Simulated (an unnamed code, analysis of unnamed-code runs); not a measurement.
**SiC (F-43m):O_C, thermodynamic levels from a 54-atom cell**

Charge states of O_C in SiC (F-43m), set against the band edges. Model: a cell of 54 host atoms with 1 C taken out and 1 O put in.

Calculated with the unnamed code; place-levels on PBE runs: charge-transition levels and formation energies with image-charge correction and potential alignment at the atomic sites; PAW set soft_1.

**What experiment says.**

For SiC, cubic 3C zincblende (literature value), “Insight into the structural, elastic and electronic properties of a new orthorhombic 6O-SiC polytype” (2020, pmc:7200658) quotes earlier work: band gap (indirect gap) 2.4 eV [literature value; measurement temperature and method not stated].

### 1. Set-up

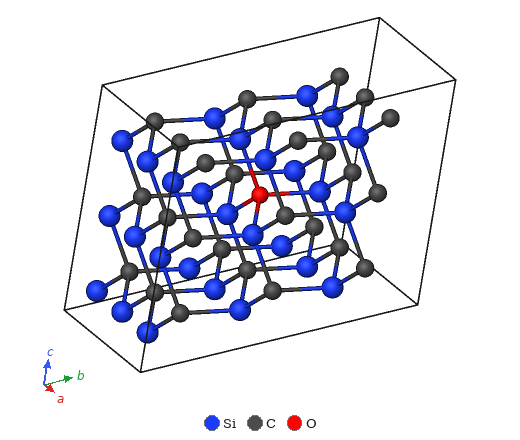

Start, viewed slightly off an axis; silicon blue, carbon dark grey, oxygen red.

The cell holds 54 atoms: 27 Si, 26 C and 1 O. Cell: a = 9.290 Å, b = 9.290 Å, c = 9.290 Å, α = 60.0°, β = 60.0°, γ = 60.0°. It derives from SiC (space group F-43m). Nearest the centre at fractional (0.417, 0.417, 0.417): O28 at 0.00 Å, Si27 at 1.90 Å, Si29 at 1.90 Å, Si33 at 1.90 Å, Si45 at 1.90 Å, C16 at 3.10 Å, C24 at 3.10 Å, C12 at 3.10 Å.

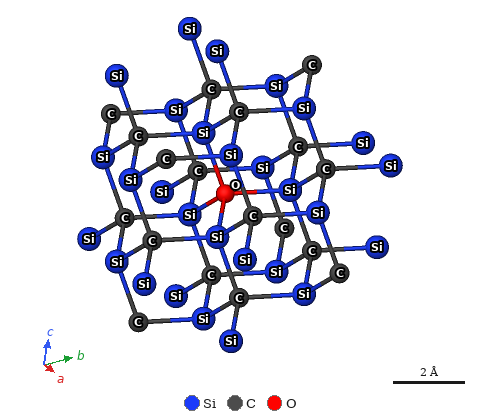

The atoms within 5 Å of the centre.

Screening for the image-charge correction: ε∞ = 7.06, ε0 = 10.43, computed on the host (DFPT, PBEsol, on the r2SCAN cell), and a cell off the functional's own equilibrium shifts the ionic part.

The cell's shortest repeat is 9.3 Å.

### 2. The runs of each charge state

Levels follow from differences of total energies between charge states, each relaxed by itself.

Each atom starts 0.05 Å or so off its site in a random direction: a symmetric start keeps its symmetry, and would miss off-centre moves and Jahn–Teller distortions. Forces are taken at the zone centre alone. The cell holds 1 electron fewer than the neutral one, with a uniform background that keeps it neutral on the whole. The electron count is odd, so at least one spin is unpaired; this run locks the moment at 1 μB.

The sampling was tested on the host first: at the k-points planned (1x1x1 Gamma-centred) its energy lies 0.250 eV an atom from the dense-mesh value, so the final energies take a denser sampling.

One of the inputs; charge, spin and start change from state to state.

qp1_M1.relax_smeared/input.yaml

```yaml
crystal:
  lattice:
    - [0.0, 6.56908479, 6.56908479]
    - [6.56908479, 0.0, 6.56908479]
    - [6.56908479, 6.56908479, 0.0]
  atoms:
    - { symbol: Si, position: [0.0, 0.0, 0.0] }
    - { symbol: C, position: [0.08333333, 0.08333333, 0.08333333] }
[... 7 atom lines left out ...]
    - { symbol: C, position: [0.08333333, 0.41666667, 0.41666667] }
[... 1 atom line left out ...]
    - { symbol: C, position: [0.08333333, 0.41666667, 0.75] }
[... 2 atom lines left out ...]
    - { symbol: Si, position: [0.0, 0.66666667, 0.33333333] }
    - { symbol: C, position: [0.08333333, 0.75, 0.41666667] }
[... 5 atom lines left out ...]
    - { symbol: C, position: [0.41666667, 0.08333333, 0.41666667] }
[... 1 atom line left out ...]
    - { symbol: C, position: [0.41666667, 0.08333333, 0.75] }
[... 1 atom line left out ...]
    - { symbol: C, position: [0.41666667, 0.41666667, 0.08333333] }
    - { symbol: Si, position: [0.33333333, 0.33333333, 0.33333333] }
    - { symbol: O, position: [0.41666667, 0.41666667, 0.41666667] }
    - { symbol: Si, position: [0.33333333, 0.33333333, 0.66666667] }
    - { symbol: C, position: [0.41666667, 0.41666667, 0.75] }
[... 1 atom line left out ...]
    - { symbol: C, position: [0.41666667, 0.75, 0.08333333] }
    - { symbol: Si, position: [0.33333333, 0.66666667, 0.33333333] }
    - { symbol: C, position: [0.41666667, 0.75, 0.41666667] }
[... 4 atom lines left out ...]
    - { symbol: Si, position: [0.66666667, 0.0, 0.33333333] }
    - { symbol: C, position: [0.75, 0.08333333, 0.41666667] }
    - { symbol: Si, position: [0.66666667, 0.0, 0.66666667] }
[... 2 atom lines left out ...]
    - { symbol: C, position: [0.75, 0.41666667, 0.08333333] }
    - { symbol: Si, position: [0.66666667, 0.33333333, 0.33333333] }
    - { symbol: C, position: [0.75, 0.41666667, 0.41666667] }
[... 7 atom lines left out ...]
    - { symbol: C, position: [0.75, 0.75, 0.75] }
  host:
    repeats: [3, 3, 3]
    atoms:
      - { symbol: Si, position: [0.0, 0.0, 0.0] }
      - { symbol: C, position: [0.25, 0.25, 0.25] }
total_charge: 1
basis:
  ecutwfc: 420
  xc_grid: 2
hamiltonian:
  xc: pbe
  pseudopotentials: { kind: paw, paw: { folder: soft_1 } }
kpoints:
  mp_grid: { grid: [1, 1, 1] }
magnetization:
  spin_polarized: true
  initial_magnetization: 1
  spin_locking: { lock_magnetization: hard }
scf:
  occupations: { method: fermi_dirac, width: 0.01 }
  max_iter: 60
output:
  forces: true
  charged_corrections:
    epsilon: 7.06
    static_epsilon: 10.43
    defect_position: [0.416667, 0.416667, 0.416667]
relax:
  f_tol: 0.01
  max_steps: 80
  random_displacement: { amplitude: 0.05, seed: 6036 }
checkpoint:
  write: "../qp1_M1.relax_smeared.run"
  compress: false
  write_wavefunctions: true
  write_every: 100000
```

Run with:

```
$ dft run input.yaml --threads 4 --pin off --max-ram 7536MiB --backend cpu --events-out ev --progress --plain --runs-dir out
```

The relaxed structure is kept and the sampling changed to a 2×2×2 shifted mesh.

The run of this state that the levels use, under PBE:

qp1_M1.point/input.yaml

```yaml
crystal:
  checkpoint: "../qp1_M1.relax_smeared.run"
  host: checkpoint
total_charge: 1
basis:
  ecutwfc: 420
  xc_grid: 2
hamiltonian:
  xc: pbe
  pseudopotentials: { kind: paw, paw: { folder: soft_1 } }
kpoints:
  mp_grid: { grid: [2, 2, 2], shift: [0.5, 0.5, 0.5] }
magnetization:
  spin_polarized: true
  initial_magnetization: 1
  spin_locking: { lock_magnetization: hard }
scf:
  occupations: { method: fermi_dirac, width: 0.01 }
  max_iter: 60
output:
  forces: true
  eigenvalues: true
  charged_corrections:
    epsilon: 7.06
    static_epsilon: 10.43
    defect_position: [0.416667, 0.416667, 0.416667]
  eigenstates: { localisation: true }
  populations: true
  efg: {}
  band_densities: [{ bands: [v1, v1] }, { bands: [c1, c1] }]
  write_density: true
  write_potential: true
  volumetric_format: npy
  elf: true
checkpoint:
  read: "../qp1_M1.relax_smeared.run"
  write: "../qp1_M1.point.run"
  compress: false
  write_wavefunctions: false
  write_every: 100000
```

Relaxations under PBE at the zone centre alone; times on 4 threads of Arm Neoverse V1, shared host:

```
charge  moment (μB)  occupations    outcome  steps  largest displacement against the far atoms (Å)  time
     0            0  fermi-dirac  converged     10                                            0.39  25 s
    +1            1  fermi-dirac  converged      5                                            0.13  24 s
```

Single points under PBE at a 2×2×2 shifted mesh; times on 4 threads of Arm Neoverse V1, shared host:

```
charge  moment (μB)  occupations    outcome  time
     0            0  fermi-dirac  converged  30 s
    +1            1  fermi-dirac  converged  66 s
```

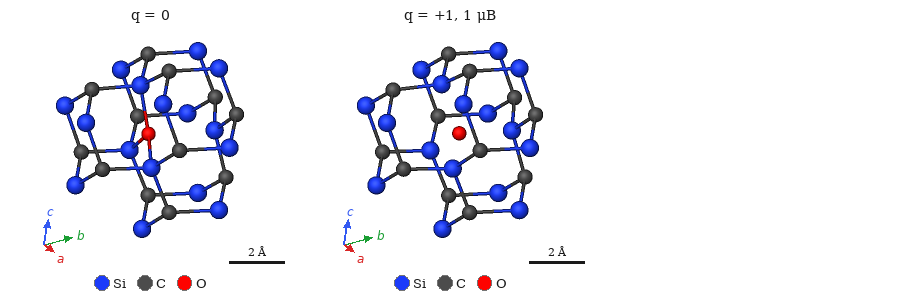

The structures near the centre after relaxation with PBE, by charge.

Distances (Å) from O28 to the nearest atoms after relaxation with PBE:

```
charge  moment (μB)       1.       2.       3.       4.      5.      6.
     0            0  Si 1.88  Si 1.88  Si 1.88  Si 2.52  C 2.81  C 2.81
    +1            1  Si 2.01  Si 2.01  Si 2.01  Si 2.03  C 3.08  C 3.08
```

### 3. Placing the levels, PBE

A charged cell interacts with its images and the background, and its potential has another zero than the host's. place-levels removes the first by a point-charge model, screened by the static dielectric constant since the ions have relaxed around the charge, and the second by comparing potentials at atoms far from the defect.

The host is a run of the defect-free crystal in the same cutoffs, grids and k-points, so that basis and sampling errors cancel in part in the differences. Its band edges come from a run of the primitive cell that searches the zone for them. Chemical potentials are energies per atom of C (diamond) and O (O2 molecule), run with the same functional and cutoff. Carbon is taken as diamond, which semilocal functionals can put about 0.1 eV an atom over graphite.

levels.point.yaml

```yaml
host:
  run: host.point.run
  levels_from: { run: edges.point.run }
states: [q0.point.run, qp1_M1.point.run]
geometry_from:
  q0.point.run: q0.relax_smeared.run
  qp1_M1.point.run: qp1_M1.relax_smeared.run
chemical_potentials:
  C:
    energy: -250.80737
    dataset: "<sha256 of the dataset>"
  O:
    energy: -564.975157
    dataset: <sha256 of the dataset>
epsilon: 7.06
static_epsilon: 10.43
vertical:
  - { from: qp1_M1.point.run, to: qp1_M1.point_neutral.run }
```

Run with:

```
$ dft place-levels levels.point.yaml -- --threads 4 --pin off --max-ram 7536MiB
```

Numbers of over 12 decimals in the logs are rounded to 6 here.

The program printed:

```text
[... repeated set-up lines and file paths are left out, and long positions are rounded to six places ...]
(+1/0) 1.632 eV above the valence edge, in the conduction band
formation energy of charge +1: -2.070 eV with the Fermi level at the valence edge
formation energy of charge 0: -0.438 eV with the Fermi level at the valence edge
vertical +1 to 0: no energy, since no alignment is typed
  the change from vertical[0].from (qp1_M1.point.run) to vertical[0].to (qp1_M1.point_neutral.run): by its potential at epsilon 7.06 it stands at 0.385 0.387 0.386, with an rms radius of about 3.7 Å (2.1 2.1 2.1 Å across the planes of the cell's vectors); [...]
  edges by pbe of host.levels_from (edges.point.run), its mesh sampled to repeats of 34.06 Å (the valence edge +0.095 eV and the conduction edge -0.467 eV from those of the host's own run), gap 1.373 eV; the host is sampled to repeats of 18.58 Å
  the defect's cells are sampled to repeats of 18.58 Å, like sampling
  charge +1: -24278.9347 eV with its correction of +0.236 eV, at epsilon 10.43, aligned at sites: -0.0046 eV, mean over 19 atomic sites at or beyond 4.65 Å from the defect at [0.4167, 0.4167, 0.4167], with +0.000000 for the charge's moments and without [...]
  charge 0: +0.000 eV for its dipole among its images, +0.000 omitted
  of states[1] (qp1_M1.point.run): how wide its charge is, is not read beside other atoms or cores, and a band state would take no correction. [...]
  of states[0] (q0.point.run): its alignment with the host at atomic sites is doubtful: the mean over the far sites moves by -0.1607 eV from their farther parts to their nearer, more than 0.05 eV. [...]
  of vertical[0].from (qp1_M1.point.run): it parts from the run at its places by a charge that spreads by about 2.1 Å along one vector (1.3 Å or more is wide), by its potential at epsilon 7.06, taken for that of held ions (one typed too small widens it), [...]
```

Elapsed: 0.23 s, on 4 threads of Arm Neoverse V1, shared host.

Levels between the charges placed, in eV above the valence top:

```
     gap (eV)  (+1/0)
PBE      1.37    1.63
```

Corrections by state:

```
charge  moment (μB)  image terms and alignment (eV)  band filling (eV)  ε used  over the lowest of its charge, as the program ranks them, band filling apart (eV)
    +1          1.0                           0.236                  -   10.43                                                                              0.000
     0          0.0                           0.000                  -       -                                                                              0.000
```

The charged structures listed were also run neutral, and place-levels reads from each pair, by the potential or the spins, how wide the charge is by which they differ; that can be the carrier of either run.

```
charge  rms radius (Å)  spread where it is widest against the cell (Å)  wide from (Å)  reading
    +1             3.7                                            2.13           1.31     wide
```

The neutral runs of these pairs need not share the spin of the lowest neutral state, and very wide values only mean spread over the cell.

From the program's caveats on the states, each cut to its opening words:

- charge +1 (1 μB): how wide its charge is, is not read beside other atoms or cores, and a band state would take no correction
- charge +1 (1 μB): its alignment with the host at atomic sites is doubtful: the mean over the far sites moves by -0.2058 eV from their farther parts to their nearer, more than [...]
- charge +1 (1 μB): the host's ions (past the first shell or, of a walk that freed a part, those that it held) aren't shown at rest: they stand up to 0.011 Å off their sites, 0.51 [...]
- charge 0: its alignment with the host at atomic sites is doubtful: the mean over the far sites moves by -0.1607 eV from their farther parts to their nearer, more than [...]

The host's formation energy from the elements is -0.272 eV per atom; it sets how far the chemical potentials can move.

Limit set by the element alone; other compounds of these elements are not counted. Chemical potentials from the elements' reference states: C 0.00 eV, Si -0.54 eV, O 0.00 eV. Formation energies (C-rich), with the Fermi level at the valence top and at the conduction bottom (gap 1.37 eV):

```
charge  at valence top (eV)  at conduction bottom (eV)  correction included (eV)
    +1                -2.07                      -0.70                      0.24
     0                -0.44                      -0.44                      0.00
```

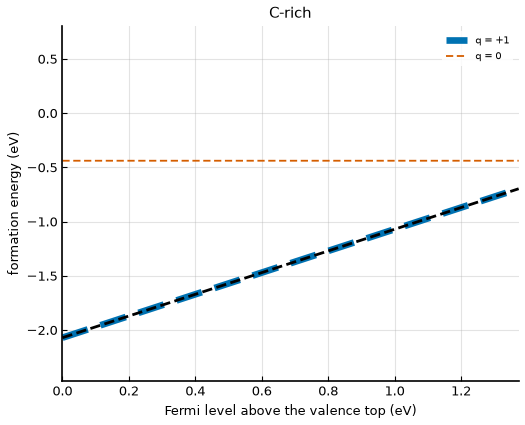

Formation energy against Fermi level; the thick line follows the lowest charge state.

Limit set by the element alone; other compounds of these elements are not counted. Chemical potentials from the elements' reference states: Si 0.00 eV, C -0.54 eV, O 0.00 eV. Formation energy by charge state (Si-rich; gap 1.37 eV):

```
charge  at valence top (eV)  at conduction bottom (eV)  correction included (eV)
    +1                -2.61                      -1.24                      0.24
     0                -0.98                      -0.98                      0.00
```

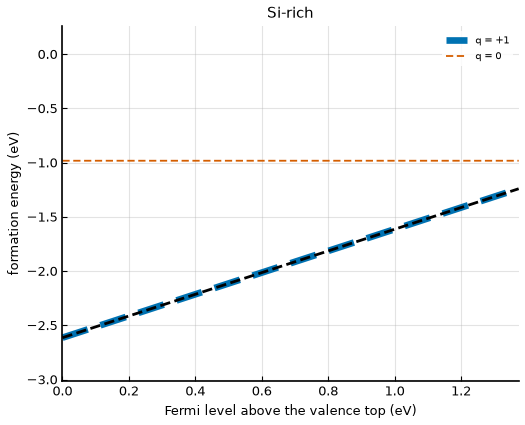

Formation energy against Fermi level; the thick line follows the lowest charge state.

### 4. Results

* gap of the host: 1.37 eV (PBE)
* level (plus 1/0): 1.63 eV above the valence top, past the conduction bottom
* lowest of the charges placed, just above the valence top (0.02 eV): +1
* lowest of the charges placed, just below the conduction bottom (0.02 eV): +1
* lowest formation energy at mid-gap of the charges run, C-rich: -1.38 eV
* lowest formation energy at mid-gap of the charges run, Si-rich: -1.93 eV
* standing of these levels: doubtful, see below

**Reading.** Of the charges placed (0 and +1), +1 is the lowest from 0.02 eV above the valence top to 0.02 eV below the conduction bottom, a gap of 1.37 eV. A neutral run at a charged structure lies 0.22 eV below the neutral state placed. Unless it holds a band carrier, charge 0 isn't at its lowest here, and with that energy the steps would read (+1/0) 1.41 eV, which can change which charges are lowest. Charges above +1 and below 0 were not placed, so these runs say nothing of levels that involve them. States placed: +1 at 1 μB; 0 at 0 μB. Other spin states or structures, where not listed, weren't placed. O is taken at its element; compounds, which aren't counted here, bound the chemical potentials and would shift these formation energies. The lowest formation energy (C-rich and Si-rich) is negative across the gap, so the defect would form by itself: these chemical potentials lie beyond what competing compounds allow, or the host is unstable against it. Charge 0 ran without spin polarisation alone, with filled and empty levels under 1 eV apart; a triplet, if lower, would move its levels. The program doubts the alignment of potentials for at least one state, a sign that the cell is small. Keep in mind: PBE makes the gap too small and tends to spread out bound carriers; where a gas molecule sets a chemical potential or the host's formation energy, its binding is uncorrected; force components of up to 0.60 eV/Å remain in a run at the final settings.

Comparison with the measured values:

```
                             quantity  measured              PBE
band gap (least gap of the host) (eV)       2.4  1.37 (-1.03 eV)
```

Measured values from pmc:7200658 (2020).

**Verdict.** The band gap is off by -1.03 eV: a clear miss. Local and semilocal functionals usually give gaps below the measured ones. Zero-point and thermal motion shift the measured gap.

[Logs are printed without paths, hosts, clocks, repeated set-up lines and the standing remarks that a program may print on its own settings, such as how far it seeks lower states.]

[Hosts, paths, dates, database ids (printed as entryN), source tags and the programs' standing remarks are cut or masked in the printed files.]

[Where a table of states has a column of steps, it counts the stored structures, which are thinned; the runs took as many ionic steps or more.]

[A defect's name tells the site on which it was built; relaxed atoms can leave that site.]

[For some hosts the program warned that the k-mesh of the response run may be too coarse for force constants and the static dielectric constant; such warnings are not shown here.]
